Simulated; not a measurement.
# GdOs₂Si₂: which moments are parallel?

GdOs₂Si₂ in the tetragonal space group I4/mmm. Collinear spins, PBEsol+U. Red arrows stand for moments up, blue ones for moments down; the arrows' direction in space is only a way to draw them. Other atoms are drawn small. Thin lines mark a cell that repeats in the calculation.

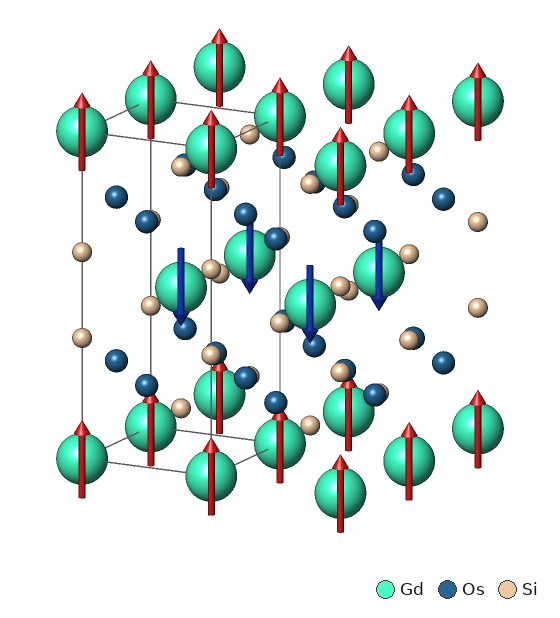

The Gd atoms carry 7.07 μB each, as the program attributes them to the atoms. Counted once each, as many moments point up as down, so the order is antiferromagnetic; the picture shows some atoms more than once. Seen from any one Gd atom, all four Gd at 4.18 Å are parallel; all eight Gd at 5.66 Å are antiparallel; all four Gd at 5.91 Å are parallel. One run doesn't tell whether another order has a lower energy.

Run time: 63 s on 4 threads of Arm Neoverse V1, shared host (SCF, PBEsol+U, spin-polarised, GdSi2Os2, 10 atoms, k-mesh 7×14×14, cutoff 420 eV).
